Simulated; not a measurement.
## Formation energy and levels of the self-interstitial Li_i (6-fold void) in LiTaF6 (R-3)

Charge states of Li_i (6-fold void) in LiTaF6 (R-3), set against the band edges. Model: a cell of 64 host atoms with 1 Li put in.

Method: place-levels on PBEsol runs: charge-transition levels and formation energies with image-charge correction and potential alignment at the atomic sites.

In doubt: warnings of the run leave room for a lower electronic state (in some of the runs), so energies may not be the lowest and differences between runs may mislead.

## Step 1: Set-up

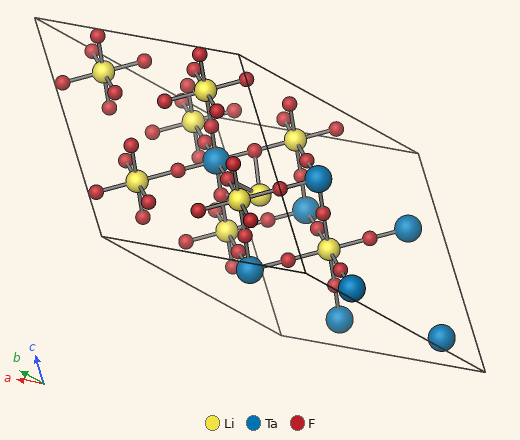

The starting structure, seen from a free direction (lithium yellow, tantalum blue, fluorine red). Bonds to atoms that aren't drawn are left out.

The cell holds 65 atoms: 9 Li, 8 Ta and 48 F. Its edges and angles: a = 11.134 Å, b = 11.134 Å, c = 11.134 Å, α = 60.0°, β = 60.0°, γ = 60.0°. It derives from LiTaF6 (space group R-3). Nearest the centre at fractional (0.403, 0.403, 0.403): Li65 at 0.00 Å, F19 at 2.19 Å, F36 at 2.19 Å, F13 at 2.19 Å, Ta58 at 2.65 Å, F14 at 2.86 Å, F23 at 2.86 Å, F40 at 2.86 Å.

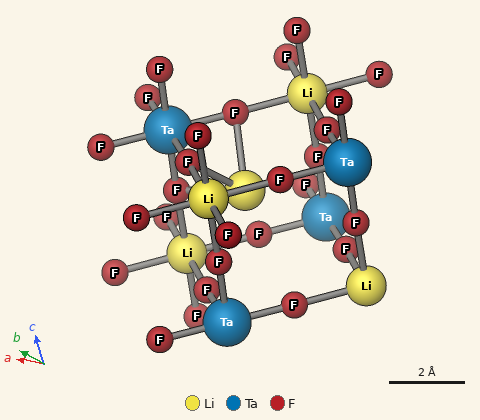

The atoms within 5 Å of the centre.

The host's dielectric constants go in as inputs: 2.05 for the electrons alone, 6.02 with the ions, from a response run on this crystal (DFPT, PBEsol) at that run's own cell.

The cell's shortest repeat is 11.1 Å.

## Step 2: Charge states

A transition level is the Fermi level at which two charge states cost the same, so each charge needs its own total energy, at its own relaxed structure.

Random displacements of about 0.05 Å break the site symmetry at the start, so that the relaxation can reach a distorted minimum if there is one. Forces are taken at one point at (¼, ¼, ¼). The cell holds 1 electron more than the neutral one, with a uniform background that keeps it neutral on the whole.

The sampling was tested on the host first: at the k-points planned (1x1x1 shifted 0.25 0.25 0.25) its energy lies 0.001 eV an atom from the dense-mesh value, under the bound of 0.02 eV set for this test; that bounds the host's error, not the defect's.

One state's input; the others differ in charge, spin, start and seed, and in occupations where the table says so.

qm1.relax_smeared/input.yaml reads:

```yaml
crystal:
  lattice:
    - [5.56337654, 3.21201698, 9.09339948]
    - [-5.56337654, 3.21201698, 9.09339948]
    - [0.0, -6.42403385, 9.09339952]
  atoms:
    - { symbol: Li, position: [0.25, 0.25, 0.25] }
    - { symbol: Ta, position: [0.0, 0.0, 0.0] }
    - { symbol: F, position: [0.37582076, 0.12111146, 0.38199118] }
    - { symbol: F, position: [0.12111146, 0.38199118, 0.37582076] }
    - { symbol: F, position: [0.38199118, 0.37582076, 0.12111146] }
[... 3 atom lines left out ...]
    - { symbol: Li, position: [0.25, 0.25, 0.75] }
[... 3 atom lines left out ...]
    - { symbol: F, position: [0.38199118, 0.37582076, 0.62111146] }
    - { symbol: F, position: [0.12417924, 0.37888854, 0.61800882] }
    - { symbol: F, position: [0.37888854, 0.11800882, 0.62417924] }
[... 1 atom line left out ...]
    - { symbol: Li, position: [0.25, 0.75, 0.25] }
[... 1 atom line left out ...]
    - { symbol: F, position: [0.37582076, 0.62111146, 0.38199118] }
[... 3 atom lines left out ...]
    - { symbol: F, position: [0.37888854, 0.61800882, 0.12417924] }
    - { symbol: F, position: [0.11800882, 0.62417924, 0.37888854] }
[... 1 atom line left out ...]
    - { symbol: Ta, position: [0.0, 0.5, 0.5] }
[... 6 atom lines left out ...]
    - { symbol: Li, position: [0.75, 0.25, 0.25] }
[... 2 atom lines left out ...]
    - { symbol: F, position: [0.62111146, 0.38199118, 0.37582076] }
[... 1 atom line left out ...]
    - { symbol: F, position: [0.62417924, 0.37888854, 0.11800882] }
[... 1 atom line left out ...]
    - { symbol: F, position: [0.61800882, 0.12417924, 0.37888854] }
[... 1 atom line left out ...]
    - { symbol: Ta, position: [0.5, 0.0, 0.5] }
[... 7 atom lines left out ...]
    - { symbol: Ta, position: [0.5, 0.5, 0.0] }
[... 7 atom lines left out ...]
    - { symbol: Ta, position: [0.5, 0.5, 0.5] }
[... 6 atom lines left out ...]
    - { symbol: Li, position: [0.403011, 0.403011, 0.403011] }
  host:
    repeats: [2, 2, 2]
    atoms:
      - { symbol: Li, position: [0.5, 0.5, 0.5] }
      - { symbol: Ta, position: [0.0, 0.0, 0.0] }
      # ... 6 more atoms of the perfect host
total_charge: -1
basis:
  ecutwfc: 420
  xc_grid: 2
hamiltonian:
  xc: pbesol
kpoints:
  mp_grid: { grid: [1, 1, 1], shift: [0.25, 0.25, 0.25] }
scf:
  occupations: { method: fermi_dirac, width: 0.01 }
  max_iter: 100
output:
  forces: true
  charged_corrections:
    epsilon: 2.05
    static_epsilon: 6.02
    defect_position: [0.403011, 0.403011, 0.403011]
relax:
  f_tol: 0.02
  max_steps: 80
  random_displacement: { amplitude: 0.05, seed: 650 }
checkpoint:
  write: "../qm1.relax_smeared.run"
  compress: false
  write_wavefunctions: true
  write_every: 100000
```

On the command line:

```
$ dft run input.yaml --threads 4 --pin off --max-ram 7536MiB --backend cpu --events-out ev --progress --plain --runs-dir out
```

Defect states can disperse in a cell of this size, so the energy is taken again at a 2×2×2 shifted mesh, on the relaxed structure.

The run of this state that the levels use, under PBEsol:

qm1.point/input.yaml reads:

```yaml
crystal:
  checkpoint: "../qm1.relax_smeared.run"
  host: checkpoint
total_charge: -1
basis:
  ecutwfc: 420
  xc_grid: 2
hamiltonian:
  xc: pbesol
kpoints:
  mp_grid: { grid: [2, 2, 2], shift: [0.5, 0.5, 0.5] }
scf:
  occupations: { method: fermi_dirac, width: 0.01 }
  max_iter: 100
output:
  forces: true
  eigenvalues: true
  charged_corrections:
    epsilon: 2.05
    static_epsilon: 6.02
    defect_position: [0.403011, 0.403011, 0.403011]
  eigenstates: { localisation: true }
  populations: true
  band_densities: [{ bands: [v1, v1] }, { bands: [c1, c1] }]
  write_density: true
  write_potential: true
  volumetric_format: npy
checkpoint:
  read: "../qm1.relax_smeared.run"
  write: "../qm1.point.run"
  compress: false
  write_wavefunctions: false
  write_every: 100000
```

Relaxations under PBEsol at one point at (¼, ¼, ¼); times on 4 threads of Intel Xeon Platinum 8259CL at 2.50GHz (Skylake/Cascade Lake), shared host:

```
charge  moment (μB)  occupations        outcome  steps  largest displacement against the far atoms (Å)     time
    −1            0        fixed  not converged      -                                               -  1.8 min
    −1            0  fermi-dirac      converged     11                                            0.80  8.6 min
     0            1        fixed      converged     16                                            1.63   15 min
    +1            0        fixed      converged     16                                            1.24  2.7 min
    −1            2        fixed      converged     17                                            1.57   16 min
```

Single points under PBEsol at a 2×2×2 shifted mesh; times on 4 threads of Intel Xeon Platinum 8259CL at 2.50GHz (Skylake/Cascade Lake), shared host:

| charge | moment (μB) | occupations | outcome | time |
| --- | --- | --- | --- | --- |
| −1 | 0 | fermi-dirac | converged | 95 s |
| 0 | 1 | fermi-dirac | converged | 3.6 min |
| +1 | 0 | fermi-dirac | converged | 79 s |
| −1 | 2 | fermi-dirac | converged | 10 min |

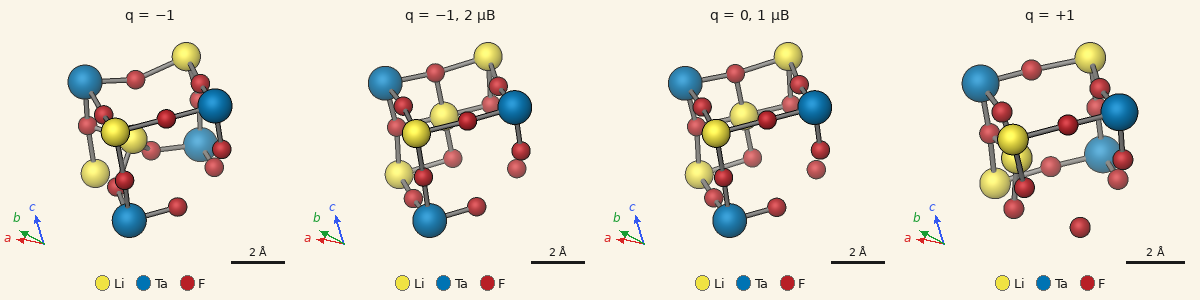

The structures near the centre after relaxation with PBEsol, by charge. Bonds to atoms that aren't drawn are left out.

Distances (Å) from Li65 to the nearest atoms after relaxation with PBEsol:

```csv
charge,moment (μB),1.,2.,3.,4.,5.,6.
−1,0,F 1.91,F 1.91,F 1.97,F 2.20,F 2.26,Li 2.69
−1,2,F 1.87,F 1.88,F 1.88,F 1.88,Li 2.89,Li 2.90
0,1,F 1.88,F 1.88,F 1.88,F 1.88,Li 2.90,Li 2.90
+1,0,F 1.90,F 1.90,F 1.93,F 1.93,Ta 2.96,Ta 2.96
```

## Step 3: Levels against the band edges, PBEsol

A charged cell interacts with its images and the background, and its potential has another zero than the host's. place-levels removes the first by a point-charge model, screened by the static dielectric constant since the ions have relaxed around the charge, and the second by comparing potentials at atoms far from the defect.

The host is a run of the defect-free crystal in the same cutoffs, grids and k-points, so that basis and sampling errors cancel in part in the differences. Its band edges come from a run of the primitive cell that searches the zone for them. Chemical potentials are energies per atom of Li (bcc), run with the same functional and cutoff.

levels.point.yaml reads:

```yaml
host:
  run: host.point.run
  levels_from: { run: edges.point.run }
states: [qm1.point.run, q0_M1.point.run, qp1.point.run, qm1_M2.point.run]
geometry_from:
  qm1.point.run: qm1.relax_smeared.run
  q0_M1.point.run: q0_M1.relax.run
  qp1.point.run: qp1.relax.run
  qm1_M2.point.run: qm1_M2.relax.run
  host.point.run: host.relax.run
chemical_potentials:
  Li:
    energy: -202.99658
    dataset: "<sha256 of the dataset>"
epsilon: 2.05
static_epsilon: 6.02
vertical:
  - { from: qm1.point.run, to: qm1.point_neutral.run }
  - { from: qp1.point.run, to: qp1.point_neutral.run }
  - { from: qm1_M2.point.run, to: qm1_M2.point_neutral.run }
```

On the command line:

```
$ dft place-levels levels.point.yaml -- --threads 4 --pin off --max-ram 7536MiB
```

Numbers of over 12 decimals in the logs are rounded to 6 here.

Log:

```text
[... repeated set-up lines and file paths are left out, and long positions are rounded to six places ...]
(+1/0) 5.835 eV above the valence edge, 0.514 eV under the conduction edge
(0/-1) 6.352 eV above the valence edge (+6.533 eV without the band-filling correction), in the conduction band
formation energy of charge +1: -6.048 eV with the Fermi level at the valence edge
formation energy of charge 0: -0.213 eV with the Fermi level at the valence edge
formation energy of charge -1: +6.139 eV with the Fermi level at the valence edge
vertical -1 to 0: no energy, since no alignment is typed
  the change from vertical[0].from (qm1.point.run) to vertical[0].to (qm1.point_neutral.run): by its potential at epsilon 2.05 it stands at 0.025 0.961 0.965, with an rms radius of about 6.3 Å (3.5 3.7 3.7 Å across the planes of the cell's vectors); [...]
vertical +1 to 0: no energy, since no alignment is typed
  the change from vertical[1].from (qp1.point.run) to vertical[1].to (qp1.point_neutral.run): by its potential at epsilon 2.05 it stands at 0.499 0.498 0.677, with an rms radius of about 4.8 Å (2.3 2.3 3.6 Å across the planes of the cell's vectors); [...]
vertical -1 to 0: no energy, since no alignment is typed
  the change from vertical[2].from (qm1_M2.point.run) to vertical[2].to (qm1_M2.point_neutral.run): by its potential at epsilon 2.05 it stands at 0.491 0.674 0.485, with an rms radius of about 7.2 Å (4.2 4.1 4.2 Å across the planes of the cell's vectors); [...]
  edges by pbesol of host.levels_from (edges.point.run), its mesh sampled to repeats of 33.38 Å (the valence edge +0.023 eV and the conduction edge -0.011 eV from those of the host's own run), gap 6.348 eV; the host is sampled to repeats of 22.25 Å
[...]
of states[3] (qm1_M2.point.run): it parts from the run at its places by a charge that spreads by about 4.2 Å along one vector (1.6 Å or more is wide), by its potential at epsilon 2.05, taken for that of held ions (one typed too small widens it), where the [...]
  of states[0] (qm1.point.run): it parts from the run at its places by a charge that spreads by about 3.7 Å along one vector (1.6 Å or more is wide), by its potential at epsilon 2.05, taken for that of held ions (one typed too small widens it), where the cell [...]
  vertical[0].from (qm1.point.run): levels filled in part (TS 0.040 eV): its energy is of no whole electron's
  of vertical[0].from (qm1.point.run): its displacements don't fall off away from the defect: farther atoms stand 0.121 Å off the host's places. [...]
  vertical[0].to (qm1.point_neutral.run): levels filled in part (TS 0.013 eV): its energy is of no whole electron's
  of vertical[0].to (qm1.point_neutral.run): its displacements don't fall off away from the defect: farther atoms stand 0.121 Å off the host's places. [...]
  of vertical[1].from (qp1.point.run): its displacements don't fall off away from the defect: farther atoms stand 0.091 Å off the host's places. [...]
  vertical[1].to (qp1.point_neutral.run): levels filled in part (TS 0.015 eV): its energy is of no whole electron's
  of vertical[1].to (qp1.point_neutral.run): its displacements don't fall off away from the defect: farther atoms stand 0.091 Å off the host's places. [...]
  vertical[2].from (qm1_M2.point.run): levels filled in part (TS 0.018 eV): its energy is of no whole electron's
  of vertical[2].from (qm1_M2.point.run): 2 of its atoms bear a moment where their sites in the host bear none, a quarter or more of an element's: the host was run without spin, so run it with spin; [...]
  vertical[2].to (qm1_M2.point_neutral.run): levels filled in part (TS 0.006 eV): its energy is of no whole electron's
  of vertical[2].to (qm1_M2.point_neutral.run): its displacements don't fall off away from the defect: farther atoms stand 0.08 Å off the host's places. [...]
```

Run time: 0.89 s. Hardware: 4 threads of Intel Xeon Platinum 8259CL at 2.50GHz (Skylake/Cascade Lake), shared host.

Levels between the charges placed, in eV above the valence top:

|  | gap (eV) | (+1/0) | (0/−1) |
| --- | --- | --- | --- |
| PBEsol | 6.35 | 5.83 | 6.35 |

Corrections by state:

```csv
charge,moment (μB),image terms and alignment (eV),band filling (eV),ε used,"over the lowest of its charge, as the program ranks them, band filling apart (eV)"
+1,0.0,0.412,-,6.02,0.000
0,1.0,0.000,-,-,0.000
−1,2.0,0.011,-0.181,6.02,0.000
−1,0.0,-0.021,-,6.02,0.174
```

The charged structures listed were also run neutral, and place-levels reads from each pair, by the potential or the spins, how wide the charge is by which they differ; that can be the carrier of either run.

```
charge  rms radius (Å)  spread where it is widest against the cell (Å)  wide from (Å)  reading
    +1             4.8                                            3.56           1.57     wide
    −1             7.2                                            4.22           1.57     wide
```

The neutral runs of these pairs need not share the spin of the lowest neutral state, and very wide values only mean spread over the cell.

From the program's caveats on the states, each cut to its opening words:

- charge +1: it parts from the run at its places by a charge that spreads by about 3.6 Å along one vector (1.6 Å or more is wide), by its potential at epsilon 2.05, taken [...]
- charge +1: its alignment with the host at atomic sites is doubtful: the mean over the far sites moves by +0.0587 eV from their farther parts to their nearer, more than [...]
- charge +1: the far atoms show a dipole or second moment of the defect's charge, for which the correction takes or leaves out 0.228 eV: further moments aren't read, and [...]
- charge +1: its displacements don't fall off away from the defect: farther atoms stand 0.091 Å off the host's places
- charge 0 (1 μB), −1 (2 μB): 2 of its atoms bear a moment where their sites in the host bear none, a quarter or more of an element's: the host was run without spin, so run it with spin
- charge 0 (1 μB): its displacements don't fall off away from the defect: farther atoms stand 0.044 Å off the host's places
- charge −1 (2 μB): it parts from the run at its places by a charge that spreads by about 4.2 Å along one vector (1.6 Å or more is wide), by its potential at epsilon 2.05, taken [...]
- charge −1 (2 μB): a band-filling correction moves a carrier to the host's band edge, which changes its energy by -0.181 eV
- charge −1 (2 μB): its displacements don't fall off away from the defect: farther atoms stand 0.08 Å off the host's places
- charge −1: it parts from the run at its places by a charge that spreads by about 3.7 Å along one vector (1.6 Å or more is wide), by its potential at epsilon 2.05, taken [...]
- charge −1: its displacements don't fall off away from the defect: farther atoms stand 0.121 Å off the host's places

Chemical potentials of the elements' reference phases, run alike. Formation energy by charge state (elemental references; gap 6.35 eV):

```
charge  at valence top (eV)  at conduction bottom (eV)  correction included (eV)
    +1                -6.05                       0.30                      0.41
     0                -0.21                      -0.21                      0.00
    −1                 6.14                      -0.21                     -0.17
```

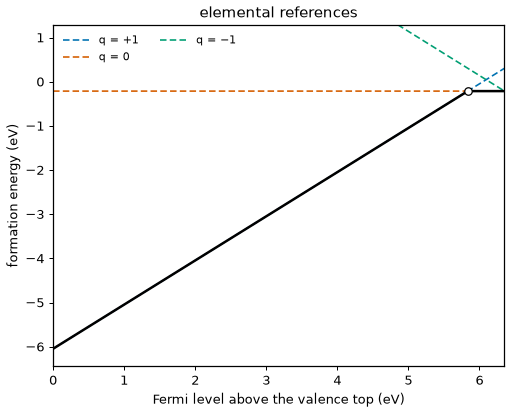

Formation energy against Fermi level; the thick line follows the lowest charge state and circles mark the transition levels.

The charge transition levels (eV, zero at the valence-band top of the host):

|  | conduction bottom | valence top |
| --- | --- | --- |
| Li_i (6-fold void) | 6.35 | 0.00 |

```
                     level  energy (eV)
Li_i (6-fold void)  (+1/0)         5.83
Li_i (6-fold void)  (0/−1)         6.35
```

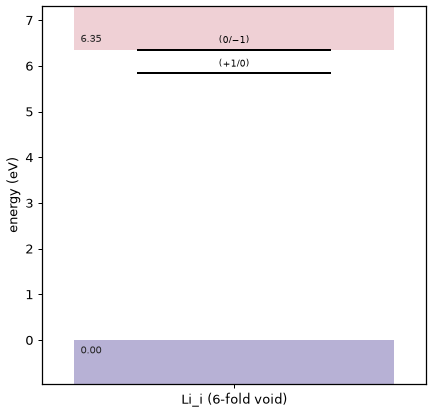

Charge transition levels. Shaded: valence and conduction bands.

## Step 4: Outcome

* gap of the host: 6.35 eV (PBEsol)
* level (plus 1/0): 5.83 eV above the valence top
* level (0/minus 1): 6.35 eV above the valence top, at the conduction bottom (6.53 eV above the valence top without the band-filling term)
* lowest of the charges placed, just above the valence top (0.02 eV): +1
* lowest of the charges placed, just below the conduction bottom (0.02 eV): 0
* lowest formation energy at mid-gap of the charges run, elemental references: -2.87 eV

**Reading.** Of the charges placed (−1, 0 and +1), the lowest changes at 5.83 eV (+1/0) above the valence top, in a gap of 6.35 eV. Charges above +1 were not placed, so these runs say nothing of levels that involve them. States placed: +1 at 0 μB; 0 at 1 μB; −1 at 2 μB and 0 μB. Other spin states or structures, where not listed, weren't placed. The program finds carriers beyond a band edge of the host and adds a band-filling term at charge −1 (-0.18 eV); steps to such a charge show no bound level, and a defect level inside a band would be read the same way. At charge −1, 0 and +1 the atom put in ends up to 1.6 Å from its starting place, so the name tells the start alone and the levels can join different sites. The lowest formation energy (elemental references) is negative across the gap, so the defect would form by itself: these chemical potentials lie beyond what competing compounds allow, or the host is unstable against it. The program doubts the alignment of potentials for at least one state, a sign that the cell is small. Keep in mind: PBEsol makes the gap too small and tends to spread out bound carriers; where a gas molecule sets a chemical potential or the host's formation energy, its binding is uncorrected; spin–orbit coupling, which can matter with heavy atoms, is left out.

[Logs are printed without paths, hosts, clocks, repeated set-up lines and the standing remarks that a program may print on its own settings, such as how far it seeks lower states.]

[Hosts, paths, dates, database ids (printed as entryN), source tags and the programs' standing remarks are cut or masked in the printed files.]

[Where a table of states has a column of steps, it counts the stored structures, which are thinned; the runs took as many ionic steps or more.]

[A defect's name tells the site on which it was built; relaxed atoms can leave that site.]

[For some hosts the program warned that the k-mesh of the response run may be too coarse for force constants and the static dielectric constant; such warnings are not shown here.]
